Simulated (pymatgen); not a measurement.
# TiSi₂ seen with X-rays and with neutrons

Zhiqinite (TiSi₂), orthorhombic, space group Fddd (No. 70), with a = 4.773 Å, b = 8.236 Å and c = 8.523 Å. Both patterns were computed from this one structure by kinematic theory, for Mo Kα₁ radiation (0.7093 Å) and neutrons of 1.594 Å (nuclear scattering alone). The axis d doesn’t depend on the wavelength, so lines of the same planes stand at the same place.

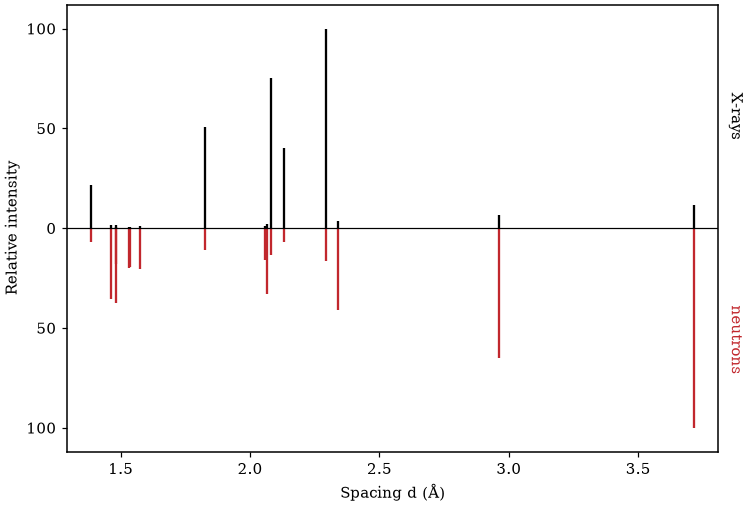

In the range that both cover, (131) (d = 2.292 Å) is the strongest line with X-rays and (111) (d = 3.716 Å) with neutrons. (111) goes from 11 % with X-rays to 100 % with neutrons. (131) goes from 100 % with X-rays to 16 % with neutrons. X-rays scatter from electrons, so Ti with 22 of them outweighs Si with 14, and the atoms' scattering falls off towards small d. Neutrons scatter from nuclei, without such a fall-off, and with scattering lengths that have nothing to do with the number of electrons: −3.4 fm for Ti and 4.1 fm for Si. The negative sign of Ti means a phase opposite to that of the other nuclei. Both patterns are scaled to their strongest line in the range shown; lines under about 0.5 % are missing.

What the underlying runs cost (pymatgen, TiSi2), all on 1 thread of Arm Neoverse N1, shared host:

| run | wall time |
| --- | --- |
| X-ray powder pattern | 2.2 s |
| neutron powder pattern | 1.9 s |
